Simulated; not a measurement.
# Run report: C₂H₉BSi, single-point calculation

C₂H₉BSi, computed with RKS BLYP-D4/def2-TZVPP.

The geometry comes from this level: PBE0-D4/def2-TZVP.

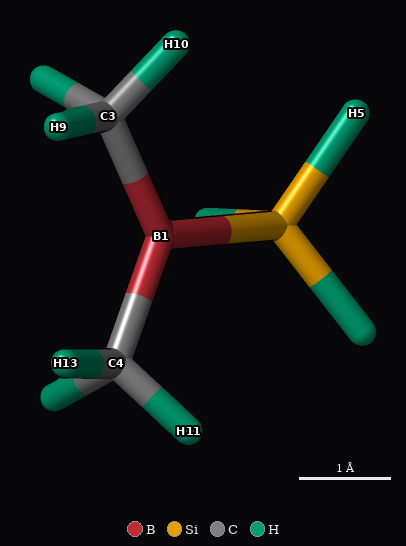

The structure (stick view, seen at a tilt; atoms are numbered from 1 in the order of the input). Bond lengths as drawn: B–C 1.56 Å, B–Si 2.04 Å, C–H 1.09 to 1.10 Å and H–Si 1.49 to 1.50 Å.

**The input**
```yaml
crystal:
  periodic: [false, false, false]
  atoms:
    - {symbol: B, position_ang: [-0.169604, -0.139970, -0.084628]}
    - {symbol: Si, position_ang: [1.619422, -0.325121, 0.868395]}
    - {symbol: C, position_ang: [-0.201181, -0.183930, -1.645550]}
    - {symbol: C, position_ang: [-1.477703, -0.096495, 0.767696]}
    - {symbol: H, position_ang: [2.761100, 0.236012, 0.089587]}
    - {symbol: H, position_ang: [1.634192, 0.307523, 2.219078]}
    - {symbol: H, position_ang: [1.904964, -1.779356, 1.068262]}
    - {symbol: H, position_ang: [0.006313, -1.225929, -1.935596]}
    - {symbol: H, position_ang: [-1.160286, 0.091271, -2.091767]}
    - {symbol: H, position_ang: [0.599445, 0.396889, -2.112686]}
    - {symbol: H, position_ang: [-1.396135, 0.537399, 1.655499]}
    - {symbol: H, position_ang: [-1.629218, -1.112311, 1.165244]}
    - {symbol: H, position_ang: [-2.378732, 0.170745, 0.209632]}
basis:
  gaussian: {orbitals: def2-TZVPP}
hamiltonian: {xc: {name: BLYP}, dispersion: d4}
```

Hardware: 8 threads of Intel Xeon @ 2.50GHz, 31 GiB of memory available, shared host.

Launch command:
```bash
dft run in.yaml --threads 8 --pin off --events-out ev --progress --plain --max-ram 19148MiB
```

**What the program printed**
```
Functional definition: BLYP
  name "BLYP"
  cite "Becke, Phys. Rev. A 38, 3098 (1988) doi:10.1103/PhysRevA.38.3098"
  cite "Lee, Yang & Parr, Phys. Rev. B 37, 785 (1988) doi:10.1103/PhysRevB.37.785"
  parameter beta = 0.0042
  parameter a = 0.04918
  parameter b = 0.132
  parameter c = 0.2533
  parameter d = 0.349
  exchange = b88_x(beta = beta)
  correlation = lyp_c(a = a, b = b, c = c, d = d)
1348 factors; their error is unknown
mean field evaluation 1: about -10756.8203 eV, gradient 8.5e1 eV
mean field evaluation 2: about -10730.6076 eV, gradient 1.2e2 eV
mean field evaluation 4: about -10773.4525 eV, gradient 1.0e1 eV
mean field evaluation 8: about -10773.7154 eV, gradient 5.4e-1 eV
mean field evaluation 16: about -10773.7158 eV, gradient 7.9e-5 eV
mean field -10773.71580996 eV, -395.9267533290 hartree, gradient 7.9e-5 eV, S^2 0.000000; 0 other end points of the search recorded, 0 dependent functions left out
reference -10773.71623139 eV, -395.9267688166 hartree; 20, 20 occupied and 241, 241 virtual orbitals, 1348 factors
Total energy: -10774.23048446 eV, -395.9456672683 hartree
```

**Results in brief**

- outcome: converged
- total energy: −10774.2305 eV
- mean-field energy: −10773.7162 eV
- dispersion energy: −0.5143 eV
- SCF solution under orbital rotations: stable
- wall time: 1.1 s (CPU time 6.3 s)
- peak memory: 0.6 GiB
